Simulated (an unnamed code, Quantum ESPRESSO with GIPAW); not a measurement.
## 19F and 17O NMR of SeOF2, calculated

The task is to compute the NMR parameters of SeOF2 site by site.

Program: Quantum ESPRESSO with GIPAW 8.0dev (patched build). Level of theory: DFT, PBEsol, plane-wave PAW (pslibrary 1.0.0 recipes), scalar-relativistic, GIPAW; a patched development version of the program. Results are calculated unless marked as measured.

## Step 1: The structure

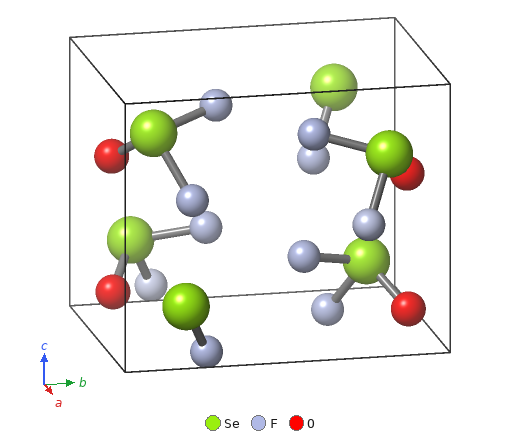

The starting structure, seen slightly off an axis (selenium green, fluorine light blue, oxygen red). Some periodic images of atoms are drawn too.

The cell is an entry of the Crystallography Open Database; it need not be the form that is stable at ambient conditions.

This structure had its atoms relaxed beforehand (DFT, PBEsol, plane-wave PAW (pslibrary 1.0.0 recipes), Quantum ESPRESSO with GIPAW), starting from the database entry, since shieldings follow bond lengths closely.

## Step 2: Self-consistent run

GIPAW is a response on top of the ground state, so the wavefunctions come first. Their errors pass straight into the induced current, hence the tight threshold. No empty states are asked for: the response is solved without them. The mesh has a spacing of 0.43 Å⁻¹ at most. The PAW files were made with ld1.x from the pslibrary 1.0.0 recipes, with GIPAW reconstruction switched on (the recipe of F slightly mended, as the packaged one fails to give a sound file).

scf.in

```
&control
  calculation = 'scf'
  prefix = 'x'
  outdir = './tmp/'
  pseudo_dir = './'
/
&system
  ibrav = 0
  nat = 16
  ntyp = 3
  ecutwfc = 65
  ecutrho = 390
  nbnd = 72
/
&electrons
  conv_thr = 1.0d-10
  mixing_beta = 0.7
  electron_maxstep = 100
/
ATOMIC_SPECIES
  Se 78.971 Se.pbesol-dn-kjpaw_psl.1.0.0-gipaw.UPF
  F 18.998 F.pbesol-n-kjpaw_psl.1.0.0-gipaw.UPF
  O 15.999 O.pbesol-n-kjpaw_psl.1.0.0-gipaw.UPF
CELL_PARAMETERS angstrom
  5.65000000 0.00000000 0.00000000
  0.00000000 7.46000000 0.00000000
  0.00000000 0.00000000 6.24000000
ATOMIC_POSITIONS crystal
  Se 0.54268325 0.82004857 0.24268409
  Se 0.45731675 0.17995143 0.74268409
  Se 0.95731675 0.82004857 0.74268409
  Se 0.04268325 0.17995143 0.24268409
  F 0.37764740 0.72877440 0.02656340
  F 0.62235260 0.27122560 0.52656340
  F 0.12235260 0.72877440 0.52656340
  F 0.87764740 0.27122560 0.02656340
  F 0.65944820 0.60828115 0.30280597
  F 0.34055180 0.39171885 0.80280597
  F 0.84055180 0.60828115 0.80280597
  F 0.15944820 0.39171885 0.30280597
  O 0.76147271 0.91161667 0.10994654
  O 0.23852729 0.08838333 0.60994654
  O 0.73852729 0.91161667 0.60994654
  O 0.26147271 0.08838333 0.10994654
K_POINTS automatic
  3 2 3 0 0 0
```

Started as:

```sh
mpirun -np 4 pw.x -nk 4 -in scf.in > scf.out
```

The log of the run:

```text
using ibrav=0 with symmetry is DISCOURAGED, use correct ibrav instead

     bravais-lattice index     =            0
     lattice parameter (alat)  =      10.6770  a.u.
     unit-cell volume          =    1774.8778 (a.u.)^3
     number of atoms/cell      =           16
     number of atomic types    =            3
     number of electrons       =       144.00
     number of Kohn-Sham states=           72
     kinetic-energy cutoff     =      65.0000  Ry
     charge density cutoff     =     390.0000  Ry
     scf convergence threshold =      1.0E-10
     mixing beta               =       0.7000
     number of iterations used =            8  plain     mixing
     Exchange-correlation= SLA-PW-PSX-PSC
                           (   1   4  10   8   0   0   0)
[...]
Se               16.00    78.97100     Se( 1.00)
     F                 7.00    18.99800     F ( 1.00)
     O                 6.00    15.99900     O ( 1.00)

      4 Sym. Ops. (no inversion) found ( 3 have fractional translation)
[...]
number of k points=     8
[...]
Dense  grid:   230829 G-vectors     FFT dimensions: (  72,  90,  80)

     Smooth grid:   125699 G-vectors     FFT dimensions: (  60,  75,  64)

     Check: negative core charge=   -0.000002

     Initial potential from superposition of free atoms

     starting charge     143.9997, renormalised to     144.0000
     Starting wfcs are   84 randomized atomic wfcs

     Self-consistent Calculation

     iteration #  1     ecut=    65.00 Ry     beta= 0.70
     Davidson diagonalization with overlap
     ethr =  1.00E-02,  avg # of iterations =  2.0

     total energy              =   -2226.38227319 Ry
     estimated scf accuracy    <       4.10492620 Ry

     iteration #  2     ecut=    65.00 Ry     beta= 0.70
     Davidson diagonalization with overlap
     ethr =  2.85E-03,  avg # of iterations =  6.5

     total energy              =   -2227.48168569 Ry
     estimated scf accuracy    <       7.38997757 Ry

     iteration #  3     ecut=    65.00 Ry     beta= 0.70
     Davidson diagonalization with overlap
     ethr =  2.85E-03,  avg # of iterations =  6.5

     total energy              =   -2228.63958950 Ry
     estimated scf accuracy    <       0.08941901 Ry

[...]
total energy              =   -2228.74340008 Ry
[...]
iteration # 17     ecut=    65.00 Ry     beta= 0.70
     Davidson diagonalization with overlap
     ethr =  1.09E-11,  avg # of iterations =  2.5

     total energy              =   -2228.74340008 Ry
     estimated scf accuracy    <          5.3E-09 Ry

     iteration # 18     ecut=    65.00 Ry     beta= 0.70
     Davidson diagonalization with overlap
     ethr =  3.65E-12,  avg # of iterations =  6.2

     End of self-consistent calculation
     [one-electron energies left out]

!    total energy              =   -2228.74340009 Ry
     total all-electron energy =    -21620.969067 Ry
     estimated scf accuracy    <          4.2E-11 Ry

     The total energy is the sum of the following terms:
     one-electron contribution =   -1358.87515377 Ry
     hartree contribution      =     721.24466855 Ry
     xc contribution           =    -216.69407165 Ry
     ewald contribution        =    -700.18402394 Ry
     one-center paw contrib.   =    -674.23481928 Ry

     convergence has been achieved in  18 iterations
[...]
JOB DONE.
```

It took 2.5 min on 4 MPI ranks of Arm Neoverse V1, shared host; peak memory 1.9 GiB; 9.9 min of CPU time.

It converged in 18 cycles to an estimated accuracy of 4e-11 Ry, on 8 irreducible k-points.

## Step 3: Shieldings

A uniform field breaks periodicity, so gipaw.x applies it as a wave of small q and takes the limit. It solves for the first-order states, builds the induced current and gets the field at each nucleus by Biot–Savart; the PAW spheres add what the smooth waves miss near the nuclei. pawproj makes the reconstruction use the PAW data sets' own projectors.

nmr.in

```
&inputgipaw
  job = 'nmr'
  prefix = 'x'
  tmp_dir = './tmp/'
  restart_mode = 'from_scratch'
  verbosity = 'low'
  q_gipaw = 0.01
  spline_ps = .true.
  conv_threshold = 1.0d-11
  use_nmr_macroscopic_shape = .false.
  pawproj(1) = .true.
  pawproj(2) = .true.
  pawproj(3) = .true.
/
```

Started as:

```sh
mpirun -np 4 gipaw.x -in nmr.in > nmr.out
```

The log of the run:

```text
[banner, memory and clock lines left out]
[a note of our patched build left out]

     Parallelizing q-star over 1 images

     IMPORTANT: XC functional enforced from input :
     Exchange-correlation= PBESOL
                           (   1   4  10   8   0   0   0)
     Any further DFT definition will be discarded
     Please, verify this is what you really want

     Check: negative core charge=   -0.000002
[...]
alpha_pv=     98.0370 eV

     spline_ps is .false., expect some extrapolation errors

     q-space interpolation up to    78.00 Rydberg

     GIPAW job: nmr
     NMR macroscopic correction: no
[...]
Computing the magnetic susceptibility     isolve=0    ethr=  0.1000E-10
     Starting from scratch
     k-point #    1 of     8      pool #  1    cpu time:       2.1
[...]
End of magnetic susceptibility calculation

     f-sum rule (1st term):
          -101.5779          0.0000          0.0000
             0.0000       -101.6490          0.0000
             0.0000          0.0000       -101.6079

     f-sum rule (2nd term):
            -3.7244          0.0000          0.0000
             0.0000         -3.6531          0.0000
             0.0000          0.0000         -3.6979

     f-sum rule (should be  -105.2927):
          -105.3023          0.0000          0.0000
             0.0000       -105.3021          0.0000
             0.0000          0.0000       -105.3058

[... susceptibilities left out ...]
     Contributions to the NMR chemical shifts: -------------------------------

     Macroscopic shape contribution in ppm:                    0.00
             0.0000          0.0000          0.0000
             0.0000          0.0000          0.0000
             0.0000          0.0000          0.0000

     Core contribution in ppm:

     Atom  1  Se  pos: (  0.542683  1.082754  0.268026)  core sigma:        2629.72
     Atom  2  Se  pos: (  0.457317  0.237600  0.820239)  core sigma:        2629.72
     Atom  3  Se  pos: (  0.957317  1.082754  0.820239)  core sigma:        2629.72
     Atom  4  Se  pos: (  0.042683  0.237600  0.268026)  core sigma:        2629.72
     Atom  5  F   pos: (  0.377647  0.962240  0.029337)  core sigma:         305.83
     Atom  6  F   pos: (  0.622353  0.358114  0.581550)  core sigma:         305.83
     Atom  7  F   pos: (  0.122353  0.962240  0.581550)  core sigma:         305.83
     Atom  8  F   pos: (  0.877647  0.358114  0.029337)  core sigma:         305.83
     Atom  9  F   pos: (  0.659448  0.803146  0.334426)  core sigma:         305.83
     Atom 10  F   pos: (  0.340552  0.517208  0.886639)  core sigma:         305.83
     Atom 11  F   pos: (  0.840552  0.803146  0.886639)  core sigma:         305.83
     Atom 12  F   pos: (  0.159448  0.517208  0.334426)  core sigma:         305.83
     Atom 13  O   pos: (  0.761473  1.203657  0.121428)  core sigma:         270.50
     Atom 14  O   pos: (  0.238527  0.116697  0.673640)  core sigma:         270.50
     Atom 15  O   pos: (  0.738527  1.203657  0.673640)  core sigma:         270.50
     Atom 16  O   pos: (  0.261473  0.116697  0.121428)  core sigma:         270.50

     Bare contribution in ppm:

     Atom  1  Se  pos: (  0.542683  1.082754  0.268026)  bare sigma:          13.77
[...]
Atom  2  Se  pos: (  0.457317  0.237600  0.820239)  bare sigma:          13.77
[...]
Atom  3  Se  pos: (  0.957317  1.082754  0.820239)  bare sigma:          13.77
[...]
Atom  4  Se  pos: (  0.042683  0.237600  0.268026)  bare sigma:          13.77
[...]
Atom  5  F   pos: (  0.377647  0.962240  0.029337)  bare sigma:          50.34
[...]
Atom  6  F   pos: (  0.622353  0.358114  0.581550)  bare sigma:          50.34
[...]
Atom  7  F   pos: (  0.122353  0.962240  0.581550)  bare sigma:          50.34
[...]
Atom  8  F   pos: (  0.877647  0.358114  0.029337)  bare sigma:          50.34
[...]
Atom  9  F   pos: (  0.659448  0.803146  0.334426)  bare sigma:          47.02
[...]
Atom 10  F   pos: (  0.340552  0.517208  0.886639)  bare sigma:          47.02
[...]
Atom 11  F   pos: (  0.840552  0.803146  0.886639)  bare sigma:          47.02
[...]
Atom 12  F   pos: (  0.159448  0.517208  0.334426)  bare sigma:          47.02
[...]
Atom 13  O   pos: (  0.761473  1.203657  0.121428)  bare sigma:         -25.37
[...]
Atom 14  O   pos: (  0.238527  0.116697  0.673640)  bare sigma:         -25.37
[...]
Atom 15  O   pos: (  0.738527  1.203657  0.673640)  bare sigma:         -25.37
[...]
Atom 16  O   pos: (  0.261473  0.116697  0.121428)  bare sigma:         -25.37
[...]
Diamagnetic contribution in ppm:

     Atom  1  Se  pos: (  0.542683  1.082754  0.268026)  dia sigma:         318.06
[...]
Atom  2  Se  pos: (  0.457317  0.237600  0.820239)  dia sigma:         318.06
[...]
Atom  3  Se  pos: (  0.957317  1.082754  0.820239)  dia sigma:         318.06
[...]
Atom  1  Se  pos: (  0.542683  1.082754  0.268026)  para_oo sigma:          -9.84
[...]
Atom  2  Se  pos: (  0.457317  0.237600  0.820239)  para_oo sigma:          -9.84
[...]
Atom  3  Se  pos: (  0.957317  1.082754  0.820239)  para_oo sigma:          -9.84
[...]
Atom  4  Se  pos: (  0.042683  0.237600  0.268026)  para_oo sigma:          -9.84
[...]
Atom  5  F   pos: (  0.377647  0.962240  0.029337)  para_oo sigma:          -0.28
[...]
Atom  6  F   pos: (  0.622353  0.358114  0.581550)  para_oo sigma:          -0.28
[...]
Atom  7  F   pos: (  0.122353  0.962240  0.581550)  para_oo sigma:          -0.28
[...]
Atom  8  F   pos: (  0.877647  0.358114  0.029337)  para_oo sigma:          -0.28
[...]
Atom  9  F   pos: (  0.659448  0.803146  0.334426)  para_oo sigma:          -0.37
[...]
Atom 10  F   pos: (  0.340552  0.517208  0.886639)  para_oo sigma:          -0.37
[...]
Atom 11  F   pos: (  0.840552  0.803146  0.886639)  para_oo sigma:          -0.37
[...]
Atom 12  F   pos: (  0.159448  0.517208  0.334426)  para_oo sigma:          -0.37
[...]
Atom 13  O   pos: (  0.761473  1.203657  0.121428)  para_oo sigma:          -1.10
[...]
Atom 14  O   pos: (  0.238527  0.116697  0.673640)  para_oo sigma:          -1.10
[...]
Atom 15  O   pos: (  0.738527  1.203657  0.673640)  para_oo sigma:          -1.10
[...]
Atom 16  O   pos: (  0.261473  0.116697  0.121428)  para_oo sigma:          -1.10
[...]
Paramagnetic US L_R Q_R contribution in ppm:

     Atom  1  Se  pos: (  0.542683  1.082754  0.268026)  para_lq sigma:       -1044.13
[...]
Atom  2  Se  pos: (  0.457317  0.237600  0.820239)  para_lq sigma:       -1044.13
[...]
Atom  3  Se  pos: (  0.957317  1.082754  0.820239)  para_lq sigma:       -1044.13
[...]
Atom  4  Se  pos: (  0.042683  0.237600  0.268026)  para_lq sigma:       -1044.13
[...]
Atom  5  F   pos: (  0.377647  0.962240  0.029337)  para_lq sigma:        -349.62
[...]
Atom  6  F   pos: (  0.622353  0.358114  0.581550)  para_lq sigma:        -349.62
[...]
Atom  7  F   pos: (  0.122353  0.962240  0.581550)  para_lq sigma:        -349.62
[...]
Atom  8  F   pos: (  0.877647  0.358114  0.029337)  para_lq sigma:        -349.62
[...]
Atom  9  F   pos: (  0.659448  0.803146  0.334426)  para_lq sigma:        -349.68
[...]
Atom 10  F   pos: (  0.340552  0.517208  0.886639)  para_lq sigma:        -349.68
[...]
Atom 11  F   pos: (  0.840552  0.803146  0.886639)  para_lq sigma:        -349.68
[...]
Atom 12  F   pos: (  0.159448  0.517208  0.334426)  para_lq sigma:        -349.68
[...]
Atom 13  O   pos: (  0.761473  1.203657  0.121428)  para_lq sigma:        -221.15
[...]
Atom 14  O   pos: (  0.238527  0.116697  0.673640)  para_lq sigma:        -221.15
[...]
Atom 15  O   pos: (  0.738527  1.203657  0.673640)  para_lq sigma:        -221.15
[...]
Atom 16  O   pos: (  0.261473  0.116697  0.121428)  para_lq sigma:        -221.15
[...]
Total NMR chemical shifts in ppm: ---------------------------------------
     (adopting the Simpson convention for anisotropy and asymmetry)-----------

     Atom  1  Se  pos: (  0.542683  1.082754  0.268026)  Total sigma:         162.36
           478.0144         48.3005       -478.1585
           123.4556       -247.7314       -188.2850
          -467.6874       -125.7655        256.8095

     Se      1    anisotropy:   1072.49    eta:    0.2886
[...]
Atom  2  Se  pos: (  0.457317  0.237600  0.820239)  Total sigma:         162.36
[... its tensor is left out ...]
     Atom  3  Se  pos: (  0.957317  1.082754  0.820239)  Total sigma:         162.36
[... its tensor is left out ...]
     Atom  4  Se  pos: (  0.042683  0.237600  0.268026)  Total sigma:         162.36
[... its tensor is left out ...]
     Atom  5  F   pos: (  0.377647  0.962240  0.029337)  Total sigma:          71.04
           -10.9562         43.8155        142.0601
            39.1816         90.9797         79.2411
           136.1021         60.9534        133.0961

     F       5    anisotropy:    279.74    eta:    0.7867
[...]
Atom  6  F   pos: (  0.622353  0.358114  0.581550)  Total sigma:          71.04
[... its tensor is left out ...]
     Atom  7  F   pos: (  0.122353  0.962240  0.581550)  Total sigma:          71.04
[... its tensor is left out ...]
     Atom  8  F   pos: (  0.877647  0.358114  0.029337)  Total sigma:          71.04
[... its tensor is left out ...]
     Atom  9  F   pos: (  0.659448  0.803146  0.334426)  Total sigma:          54.16
             6.0828        -69.7906         74.6622
           -95.6775        209.0866         -8.7032
            76.2591        -11.6725        -52.6750

     F       9    anisotropy:    283.12    eta:    0.7333
[...]
Atom 10  F   pos: (  0.340552  0.517208  0.886639)  Total sigma:          54.16
[... its tensor is left out ...]
     Atom 11  F   pos: (  0.840552  0.803146  0.886639)  Total sigma:          54.16
[... its tensor is left out ...]
     Atom 12  F   pos: (  0.159448  0.517208  0.334426)  Total sigma:          54.16
[... its tensor is left out ...]
     Atom 13  O   pos: (  0.761473  1.203657  0.121428)  Total sigma:         -78.32
           -46.0907        -11.9089         -8.6421
           -26.4346       -146.0925        -17.4404
           -20.3953        -30.9163        -42.7892

     O      13    anisotropy:   -116.31    eta:    0.2593
[...]
Atom 14  O   pos: (  0.238527  0.116697  0.673640)  Total sigma:         -78.32
[... its tensor is left out ...]
     Atom 15  O   pos: (  0.738527  1.203657  0.673640)  Total sigma:         -78.32
[... its tensor is left out ...]
     Atom 16  O   pos: (  0.261473  0.116697  0.121428)  Total sigma:         -78.32
[... its tensor is left out ...]
```

The job ended after 45 min (4 MPI ranks; peak memory 1.1 GiB; 3 h of CPU time).

The f-sum rule is met to 0.013 of 105.3 (0.01 %). Converged shieldings require that this miss be small, but a small miss does not prove them.

From the symmetric part of each tensor, with principal values σ11 ≤ σ22 ≤ σ33: σ_iso is their mean, the span is σ33 − σ11 and the skew 3(σ_iso − σ22)/span. (gipaw.x prints an anisotropy in another convention.)

| site | atom no. | atoms in cell | σ_iso (ppm) | span (ppm) | skew |
| --- | --- | --- | --- | --- | --- |
| Se | 1 | 4 | 162.4 | 1175.7 | 0.65 |
| F(1) | 5 | 4 | 71.0 | 353.1 | 0.17 |
| F(2) | 9 | 4 | 54.2 | 352.3 | 0.21 |
| O | 13 | 4 | -78.3 | 126.4 | -0.68 |

The macroscopic shape term is switched off. For a spherical sample the valence susceptibility of this run would add about 6 ppm to every site, a rough estimate, since the susceptibility converges slowly and lacks part of the PAW terms. Differences within the crystal don't depend on it, but shieldings of different compounds can't be compared to better than a few ppm without it.

In this run the largest span is that of Se (site symmetry 1), with principal values -298.3, -92.0 and 877.4 ppm. On F(1) the most shielded direction lies 5° off its short bond to Se. On F(2) the most shielded direction lies 5° off its short bond to Se.

(Continued in part 2 of 2.)

[Banner, clock, file and message-heading lines were taken out of the pw.x and gipaw.x logs.]

[Logs are printed without paths, hosts, clocks, repeated set-up lines and the standing remarks that a program may print on its own settings, such as how far it seeks lower states.]

[Hosts, paths, dates, database ids (printed as entryN), source tags and the programs' standing remarks are cut or masked in the printed files.]

[Where no reference line passes its bar on scatter, no shift is given, so a measured shift of this compound may stand uncompared.]
